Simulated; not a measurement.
# NbAgO3 (Pm-3m): the cell at rest

Task: relax NbAgO3 (Pm-3m) tightly.

Calculated with an electronic-structure code; DFT PBEsol, scalar-relativistic, plane waves, PAW; PAW set soft_1.

## Step 1: Set-up

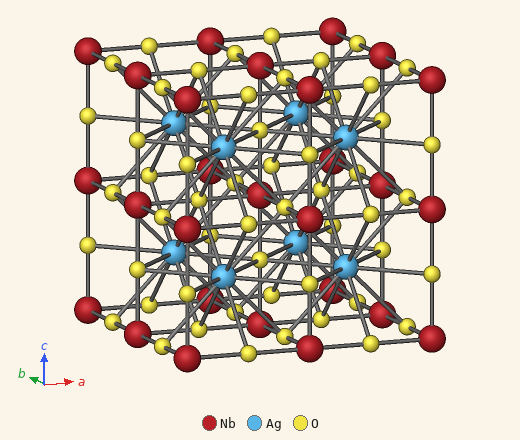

The cell as given, slightly off an axis (niobium red, silver blue, oxygen yellow). 2×2×2 cells are drawn. Some periodic images of atoms are drawn too.

## Step 2: A coarse first look

A quick single point on a coarse mesh tells whether the cell has a gap and how far it is from rest, which sets the k mesh and smearing that follow.

The input, input.yaml:

```yaml
crystal:
  lattice:
    - [4.023986, 0.0, 0.0]
    - [0.0, 4.023986, 0.0]
    - [0.0, 0.0, 4.023986]
  atoms:
    - { symbol: Nb, position: [0.0, 0.0, 0.0] }
    - { symbol: Ag, position: [0.5, 0.5, 0.5] }
    - { symbol: O, position: [0.5, 0.0, 0.0] }
    - { symbol: O, position: [0.0, 0.5, 0.0] }
    - { symbol: O, position: [0.0, 0.0, 0.5] }
kpoints:
  mp_grid: { grid: [4, 4, 4] }
hamiltonian:
  xc: pbesol
  pseudopotentials: { kind: paw, paw: { folder: soft_1 }, xc_functional: pbe }
scf:
  occupations: { method: gaussian, width: 0.1 }
output:
  forces: true
  stress: true
  eigenvalues: true
```

On the command line:

```
dft run input.yaml --threads 4 --pin off --max-ram 10240MiB --backend cpu --events-out ev --progress --plain --runs-dir out
```

Numbers of over 12 decimals in the logs are rounded to 6 here.

The program printed:

```text
Engine: dft, aarch64-unknown-linux-gnu
Pseudopotentials: kind: paw
Pseudopotential: Nb, paw, valence charge 13, recommended cutoff 420 eV (normal), soft_1/Nb.paw
Pseudopotential: Ag, paw, valence charge 19, recommended cutoff 420 eV (normal), soft_1/Ag.paw
Pseudopotential: O, paw, valence charge 6, recommended cutoff 420 eV (normal), soft_1/O.paw
Functional definition: PBEsol
[...]
k-point 0: bands = [... 21 lower, 8.4651, 8.7161, 8.7161, 8.7161, 11.2647, 11.2647, 11.2647, 11.3791, ... 1 higher]
  k-point 1: bands = [... 21 lower, 8.4355, 9.1867, 9.1980, 9.1980, 11.1917, 12.4996, 12.4996, 12.6452, ... 1 higher]
  k-point 2: bands = [... 21 lower, 8.4161, 9.5296, 9.5932, 9.5932, 11.1158, 13.5704, 13.5704, 14.5441, ... 1 higher]
  k-point 9: bands = [... 21 lower, 8.5074, 9.5040, 9.5040, 9.5040, 13.0971, 14.6461, 14.6461, 14.6461, ... 1 higher]
[key lines of the parts left out:]
SCF converged after 8 iterations
Free energy (F): -13701.696407 eV
Fermi energy:    10.459810 eV
P = ⅓ Tr σ = -10.2167 GPa (-102.167 kbar)
```

It took 0.52 s on 4 threads of Arm Neoverse V2, shared host; peak memory 0.33 GiB; 1.6 s of CPU time.

A gap read on the k-mesh alone can miss the band edges.

Numbers from this step:

- pressure: -10.22 GPa
- gap on the k-mesh: 1.312 eV
- volume per atom: 13.03 Å³
- direct gap on mesh: 1.523 eV

The coarse mesh shows a gap of 1.31 eV and a pressure of -10.2 GPa.

## Step 3: Coarse relaxation

A rough relaxation comes first, because large forces or stress need no tight tolerances yet.

Edit input.yaml of step 2 so:

```diff
@@ -12,3 +12,3 @@
 kpoints:
-  mp_grid: { grid: [4, 4, 4] }
+  mp_grid: { grid: [6, 6, 6] }
 hamiltonian:
@@ -22 +22,6 @@
   eigenvalues: true
+relax:
+  adjacent_minimum: "off"
+  f_tol: 0.05
+  max_steps: 80
+  cell: { stress_tol: 0.5 }
```

The program printed:

```text
[...]
Crystal: 5 atoms, lattice volume = 65.158 Å³
Basis set: ecut = 420 eV, 1309 PW (Γ), exchange–correlation on 54×54×54 points (8 copies of the dense FFT grid, shifted against one another)
Bands: 30, of which v1, the nominal top of the filled ones, is band 25 counted from 1 (24 counted from 0)
Symmetry: 48 space group operations
[...]
k-points: 20 of 216
[...]
F+E_penalty+E_count = -13701.84013813 eV   max|allowed force component| = 6.916e-30 eV/Å   (the final SCF, on the basis selected at the relaxed cell)
  cell:  # Å, volume = 61.7656 Å³
    - [3.952898, 0, 0]
    - [0, 3.952898, 0.0]
    - [0, 0.0, 3.952898]
  atoms:
    - { symbol: Nb, position: [0, 0, 0] }
    - { symbol: Ag, position: [0.5, 0.5, 0.5] }
    - { symbol: O, position: [0.5, 0, 0] }
    - { symbol: O, position: [0, 0.5, 0] }
    - { symbol: O, position: [0, 0, 0.5] }
[key lines of the parts left out:]
SCF converged after 6 iterations
Free energy (F): -13701.840138 eV
Fermi energy:    11.383996 eV
P = ⅓ Tr σ = -0.4238 GPa (-4.238 kbar)
```

It took 2.7 s on 4 threads; peak memory 0.37 GiB.

Relaxation path:

```tsv
step	energy less that of the first step (eV)	largest force component (eV/Å)	pressure (GPa)	volume (Å³)
1	0.0000	0.0000	-10.22	65.16
2	-0.1199	0.0000	2.68	60.93
3	-0.1240	0.0000	-0.25	61.77
4*	-0.1180	0.0000	-0.42	61.77
```

Relaxation steps marked * repeat the geometry before them on a plane-wave basis chosen anew for their cell, so energy and pressure can jump there.

Forces are held to the 48 operations that the run works with; a distortion that breaks them can't arise in this run.

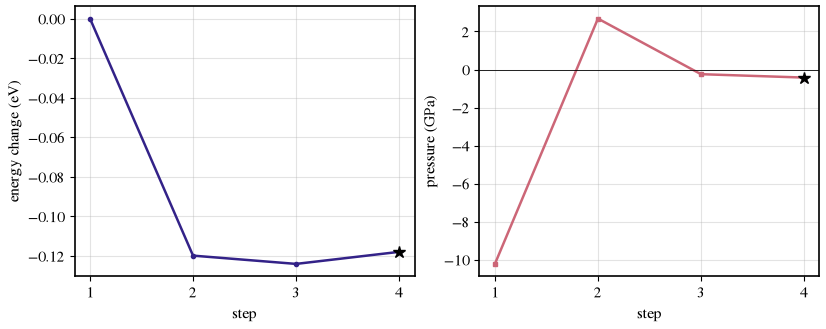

Energy and pressure along the relaxation. Stars mark steps on a basis chosen anew.

```tsv
conventional cell, symmetrised	before	after	change
a (Å)	4.024	3.953	-1.8 %
b (Å)	4.024	3.953	-1.8 %
c (Å)	4.024	3.953	-1.8 %
volume (Å³/atom)	13.03	12.35	-5.2 %
```

Numbers from this step:

* pressure: -0.4238 GPa
* gap on the k-mesh: 1.399 eV
* volume per atom: 12.35 Å³
* direct gap on mesh: 1.577 eV

In this step the volume went from 13.03 to 12.35 Å³/atom.

## Step 4: Bringing the structure to rest

Harmonic phonons are second derivatives at a point where the forces vanish, and they are wanted at zero stress, so atoms and cell are relaxed first.

The input, input.yaml:

```yaml
crystal:
  lattice:
    - [3.9528976413, 0.0, 0.0]
    - [0.0, 3.9528976413, 0.0]
    - [0.0, 0.0, 3.9528976413]
  atoms:
    - { symbol: Nb, position: [0.0, 0.0, 0.0] }
    - { symbol: Ag, position: [0.5, 0.5, 0.5] }
    - { symbol: O, position: [0.5, 0.0, 0.0] }
    - { symbol: O, position: [0.0, 0.5, 0.0] }
    - { symbol: O, position: [0.0, 0.0, 0.5] }
kpoints:
  mp_grid: { grid: [8, 8, 8] }
hamiltonian:
  xc: pbesol
  pseudopotentials: { kind: paw, paw: { folder: soft_1 }, xc_functional: pbe }
scf:
  occupations: { method: gaussian, width: 0.02 }
output:
  forces: true
  stress: true
  eigenvalues: true
  write_density: true
  write_potential: true
  elf: true
  volumetric_format: npy
relax:
  adjacent_minimum: "off"
  f_tol: 0.005
  max_steps: 80
  cell: { stress_tol: 0.05 }
```

The program printed:

```text
[...]
Crystal: 5 atoms, lattice volume = 61.766 Å³
Basis set: ecut = 420 eV, 1213 PW (Γ), exchange–correlation on 54×54×54 points (8 copies of the dense FFT grid, shifted against one another)
Bands: 30, of which v1, the nominal top of the filled ones, is band 25 counted from 1 (24 counted from 0)
Symmetry: 48 space group operations
[...]
k-points: 35 of 512
[...]
SCF iter   1: F=—  HF=-13703.015919 eV  |F-HF|=—  |Δ(HF+E_count)|=         —  Δρ=8.29e-2  dr2=4.72e0  ethr=3.10e-3  ⟨swp⟩=5.9  Hψ=3725  notcnv=0
[...]
SCF iter   8: F=-13701.841599 eV  HF=-13701.841599 eV  |F-HF|=3.54e-9  |Δ(HF+E_count)|=   3.70e-7  Δρ=7.68e-6  dr2=3.85e-8  ethr=2.00e-10  ⟨swp⟩=13.1  Hψ=7271  notcnv=0
SCF 1 converged in 8 iterations: F = -13701.841599 eV  dr2 = 3.85e-8
[...]
relax step   1: F+E_penalty+E_count = -13701.84159885 eV  Δ(F+E_penalty+E_count) = +0.000e0 eV  max|allowed force component| = 7.005e-29 eV/Å  Δτ_max = 0.0000 Å  P = -0.425 GPa  Ω = 61.766 Å³  (8 SCF iters, dr2 threshold 1.00e-7 eV, accepted)
Crystal: 5 atoms, lattice volume = 61.621 Å³
[...]
SCF iter   6: F=-13701.842111 eV  HF=-13701.842111 eV  |F-HF|=2.55e-11  |Δ(HF+E_count)|=  5.58e-10  Δρ=6.55e-7  dr2=2.45e-10  ethr=2.79e-12  ⟨swp⟩=4.2  Hψ=5288  notcnv=0
SCF 2 converged in 6 iterations: F = -13701.842111 eV  dr2 = 2.45e-10
relax step   2: F+E_penalty+E_count = -13701.84211102 eV  Δ(F+E_penalty+E_count) = -5.122e-4 eV  max|allowed force component| = 3.813e-30 eV/Å  Δτ_max = 0.0000 Å  P = +0.073 GPa  Ω = 61.621 Å³  energy of the carried Pulay correction = +3.529e-4 eV  (6 SCF iters, dr2 threshold 4.51e-7 eV, accepted)
Crystal: 5 atoms, lattice volume = 61.642 Å³
[...]
SCF iter   6: F=-13701.842064 eV  HF=-13701.842064 eV  |F-HF|=1.82e-12  |Δ(HF+E_count)|=  3.27e-11  Δρ=1.28e-7  dr2=7.21e-12  ethr=1.00e-12  ⟨swp⟩=4.2  Hψ=4523  notcnv=0
SCF 3 converged in 6 iterations: F = -13701.842064 eV  dr2 = 7.21e-12
relax step   3: F+E_penalty+E_count = -13701.84206424 eV  Δ(F+E_penalty+E_count) = +4.678e-5 eV  max|allowed force component| = 1.018e-29 eV/Å  Δτ_max = 0.0000 Å  P = -0.000 GPa  Ω = 61.642 Å³  energy of the carried Pulay correction = +3.014e-4 eV  (6 SCF iters, accepted)
[...]
SCF iter   6: F=-13701.841628 eV  HF=-13701.841628 eV  |F-HF|=1.82e-12  |Δ(HF+E_count)|=  1.82e-12  Δρ=7.42e-8  dr2=1.13e-12  ethr=1.00e-12  ⟨swp⟩=4.0  Hψ=4364  notcnv=0
SCF 4 converged in 6 iterations: F = -13701.841628 eV  dr2 = 1.13e-12
relax step   4: F+E_penalty+E_count = -13701.84162768 eV  Δ(F+E_penalty+E_count) = +4.366e-4 eV  max|allowed force component| = 2.172e-29 eV/Å  Δτ_max = 0.0000 Å  P = -0.009 GPa  Ω = 61.642 Å³  stress off target by 9.30e-3 GPa  SCF on the basis re-selected at this cell (its energy is not comparable with the rows above)  (6 SCF iters)
[...]
SCF converged after 6 iterations
Free energy (F): -13701.841628 eV
[...]
Internal energy: -13701.841628 eV  (E = F + TS)
E sigma→0 (E₀):  -13701.841628 eV
Fermi energy:    11.419646 eV
[...]
--- Stress (GPa, compression-positive) ---
       -0.009302      -0.000000      -0.000000
       -0.000000      -0.009302      -0.000000
       -0.000000      -0.000000      -0.009302
  P = ⅓ Tr σ = -0.0093 GPa (-0.093 kbar)
--- Band table (eV; the first three rows and the last of 35) ---
  k-point 0: bands = [... 21 lower, 9.2286, 9.5980, 9.5980, 9.5980, 12.3014, 12.3014, 12.3014, 12.3728, ... 1 higher]
  k-point 1: bands = [... 21 lower, 9.4784, 9.6498, 9.6705, 9.6705, 12.2760, 12.7232, 12.7232, 12.7756, ... 1 higher]
  k-point 2: bands = [... 21 lower, 9.3595, 10.0838, 10.0998, 10.0998, 12.2134, 13.6170, 13.6170, 13.6968, ... 1 higher]
  k-point 34: bands = [... 21 lower, 9.4164, 10.3595, 10.3595, 10.3595, 14.0650, 15.9615, 15.9615, 15.9615, ... 1 higher]
--- Relaxed structure (3 steps of the walk, 3 accepted, 1 SCFs on fresh bases) ---
[...]
cell:  # Å, volume = 61.6421 Å³
    - [3.950262, 0, 0]
    - [0, 3.950262, 0.0]
    - [0, 0.0, 3.950262]
  atoms:
    - { symbol: Nb, position: [0, 0, 0] }
    - { symbol: Ag, position: [0.500000, 0.500000, 0.500000] }
    - { symbol: O, position: [0.500000, 0, 0] }
    - { symbol: O, position: [0, 0.500000, 0] }
    - { symbol: O, position: [0, 0, 0.500000] }
```

It took 4.2 s on 4 threads; peak memory 0.41 GiB.

Little changed from the start: no atom moved by 0.005 Å and no cell edge by 0.1 %.

Numbers from this step:

| Property | Result |
| --- | --- |
| pressure | -0.009302 GPa |
| gap on the k-mesh | 1.403 eV |
| volume per atom | 12.33 Å³ |
| direct gap on mesh | 1.580 eV |

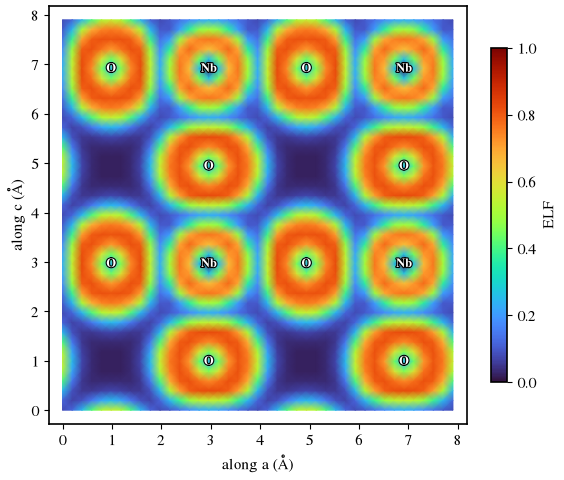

ELF in the ac plane at fractional y = 0.000, with atoms of Nb and O within 0.2 Å of it. It is the smooth field of the valence electrons, not physical close to the nuclei. The map starts off the cell's origin, so that atoms lie inside it.

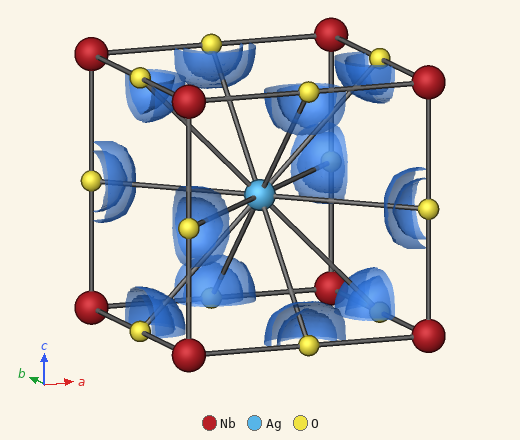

Surface of ELF = 0.8.

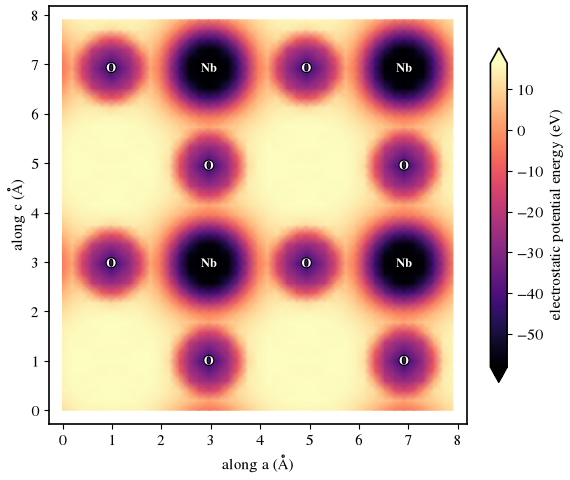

Electrostatic potential energy in the ac plane at fractional y = 0.000, with atoms of Nb and O within 0.2 Å of it. With pseudopotentials it is smooth inside the atoms' cores, unlike the true potential. The map starts off the cell's origin, so that atoms lie inside it.

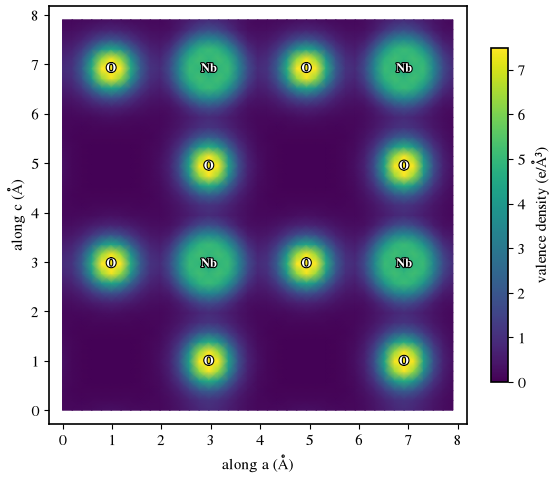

Valence density in the ac plane at fractional y = 0.000, with atoms of Nb and O within 0.2 Å of it. It is the smooth field of the valence electrons, not physical close to the nuclei. The map starts off the cell's origin, so that atoms lie inside it.

In this step the volume went from 12.35 to 12.33 Å³/atom.

## Step 5: Tight relaxation

Phonons need a cell at rest on their own settings, so the relaxation is repeated with tight tolerances on forces and stress on the k mesh and occupations of the first response run.

input.yaml, the sections that differ from step 4:

```yaml
crystal:
  lattice:
    - [3.9502618676, 0.0, 0.0]
    - [0.0, 3.9502618676, 0.0]
    - [0.0, 0.0, 3.9502618676]
  atoms:
    - { symbol: Nb, position: [0.0, 0.0, 0.0] }
    - { symbol: Ag, position: [0.5, 0.5, 0.5] }
    - { symbol: O, position: [0.5, 0.0, 0.0] }
    - { symbol: O, position: [0.0, 0.5, 0.0] }
    - { symbol: O, position: [0.0, 0.0, 0.5] }
scf:
  occupations: { method: fixed }
output:
  forces: true
  stress: true
  eigenvalues: true
relax:
  adjacent_minimum: "off"
  f_tol: 0.001
  max_steps: 60
  cell: { stress_tol: 0.01 }
# kpoints, hamiltonian: as in step 4
```

The program printed:

```text
[...]
Crystal: 5 atoms, lattice volume = 61.642 Å³
Basis set: ecut = 420 eV, 1213 PW (Γ), exchange–correlation on 54×54×54 points (8 copies of the dense FFT grid, shifted against one another)
Bands: 30, of which v1, the nominal top of the filled ones, is band 25 counted from 1 (24 counted from 0)
Symmetry: 48 space group operations
[...]
k-points: 35 of 512
[...]
--- Relaxed structure (1 steps of the walk, 1 accepted, 1 SCFs on fresh bases) ---
[...]
cell:  # Å, volume = 61.6421 Å³
    - [3.9502618676, 0.0, 0.0]
    - [0.0, 3.9502618676, 0.0]
    - [0.0, 0.0, 3.9502618676]
  atoms:
    - { symbol: Nb, position: [0.0, 0.0, 0.0] }
    - { symbol: Ag, position: [0.5, 0.5, 0.5] }
    - { symbol: O, position: [0.5, 0.0, 0.0] }
    - { symbol: O, position: [0.0, 0.5, 0.0] }
    - { symbol: O, position: [0.0, 0.0, 0.5] }
[key lines of the parts left out:]
SCF converged after 8 iterations
Free energy (F): -13701.841628 eV
Fermi energy:    10.717964 eV
P = ⅓ Tr σ = -0.0093 GPa (-0.093 kbar)
```

Wall time 2.3 s (4 threads); peak memory 0.4 GiB; 8.1 s of CPU time.

Little changed from the start: no atom moved by 0.005 Å and no cell edge by 0.1 %.

Numbers from this step:

| Property | Result |
| --- | --- |
| pressure | -0.009301 GPa |

The forces vanish by symmetry and the pressure is -0.009 GPa, within the tolerances set. The cell now holds 12.33 Å³/atom.

## Step 6: Summary of results

```yaml
space_group_after_relaxation_within_0p01_a: Pm-3m
lattice_constant_a: 3.950 Å
lattice_constant_b: 3.950 Å
lattice_constant_c: 3.950 Å
volume_per_atom: 12.3 Å³
gap_on_the_k_mesh: 1.40 eV
```

What this shows: The forces vanish by symmetry and the pressure is -0.009 GPa, within the tolerances set. The cell now holds 12.33 Å³/atom. The relaxation keeps the symmetry of its start, so it says nothing on stability against lower symmetry. The PAW files were made for PBE and serve the other functionals too.

[Logs are printed without paths, hosts, clocks, repeated set-up lines and the standing remarks that a program may print on its own settings, such as how far it seeks lower states.]

[Hosts, paths, dates, database ids (printed as entryN), source tags and the programs' standing remarks are cut or masked in the printed files.]
